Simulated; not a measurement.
The system is CrTe4Au, space group P2/m.

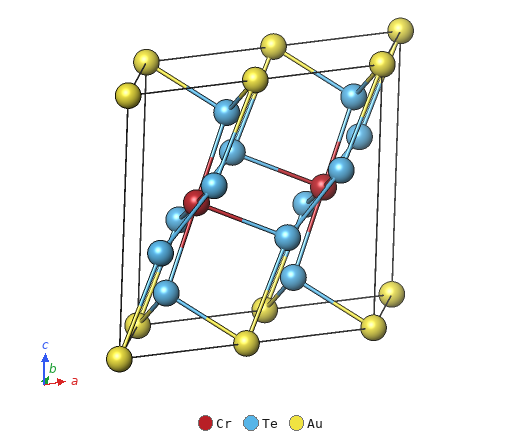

The structure (chromium red, tellurium blue, gold yellow). Bonds to atoms that aren't drawn are left out. Some periodic images of atoms are drawn too.

```xyz
12
Lattice="11.2158 0.0000 0.0000 5.6079 4.0416 0.0000 -0.1449 0.0000 7.5717" Properties=species:S:1:pos:R:3 pbc="T T T"
Cr   11.1434    2.0208    3.7858
Cr    5.5355    2.0208    3.7858
Te    4.3784    2.0208    1.2872
Te    9.9863    2.0208    1.2872
Te    3.8513    0.0000    4.6646
Te    9.4592    0.0000    4.6646
Te   12.3004    2.0208    6.2845
Te    6.6925    2.0208    6.2845
Te    1.6117    0.0000    2.9071
Te    7.2196    0.0000    2.9071
Au    0.0000    0.0000    0.0000
Au    5.6079    0.0000    0.0000
```

Computed with an electronic-structure code: PBEsol with U = 3.5 eV on Cr d; plane-wave spin-polarised DFT, collinear, default PAW files, self-consistent single point. Run with cutoff 420 eV, 4×8×4 k-mesh, Fermi-Dirac occupations, smearing width 0.05 eV, search for lower states off, initial order antiferro q=(1/2,1/2,0) +-, supercell matrix ([2, 0, 0], [1, 1, 0], [0, 0, 1]), start orbitals matrices of the lowest run so far, starting moments 3 -3 0 0 0 0 0 0 0 0 0 0 μB. Functional: PBEsol with U = 3.5 eV on Cr d. The cell is a computed entry of a database, at its computed volume; whether it is the phase that this substance takes at low temperature was not checked, so the results belong to this structure alone. The program's own search for lower states was off in the run that this rests on. This state has no gap, for one spin at least.

**Question.** Predict the site moment.

Opposed moments of equal size cancel, so the cell has no net moment. Symmetry leaves 4 kinds of site among the 12 atoms, and equivalent atoms carry values of equal size. Of the site moment by atom, the largest in size is 3.50 μB, on Cr1.

Site moment by atom:

```csv
atom,site moment (μB)
Cr1,3.50
Cr2,-3.50
Te3,0.08
Te4,-0.08
Te5,0.00
Te6,0.00
Te7,-0.08
Te8,0.08
Te9,0.00
Te10,0.00
Au11,0.00
Au12,0.00
```

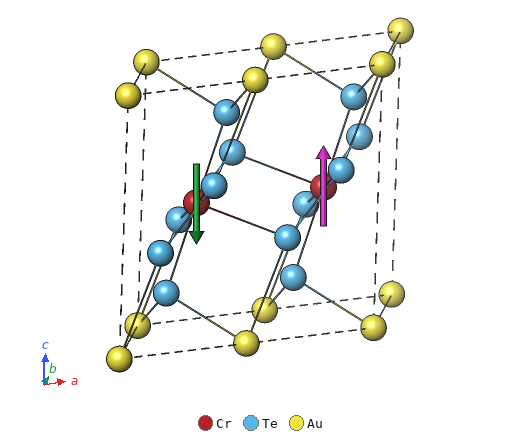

Site moment as arrows, the longest 3.50 μB. Up and down stand for the sign. Arrows give size and sign along the axis of quantisation, drawn up and down the page. The two directions have two colours.

Cost of the run (SCF, PBEsol+U, spin-polarised, CrTe4Au, 12 atoms, k-mesh 4×8×4, cutoff 420 eV): 1.7 min of wall time on 4 threads of Arm Neoverse V2, shared host.

[Logs and program files are shortened in this print: banners, set-up blocks, solver, clock and traceback lines can be left out without a mark of their own.]

[Logs are printed without paths, hosts, clocks, repeated set-up lines and the standing remarks that a program may print on its own settings, such as how far it seeks lower states.]

[Hosts, paths, dates, database ids (printed as entryN), source tags and the programs' standing remarks are cut or masked in the printed files.]

[Where a cell is said to come from a database of computed structures, the database is the Materials Project.]
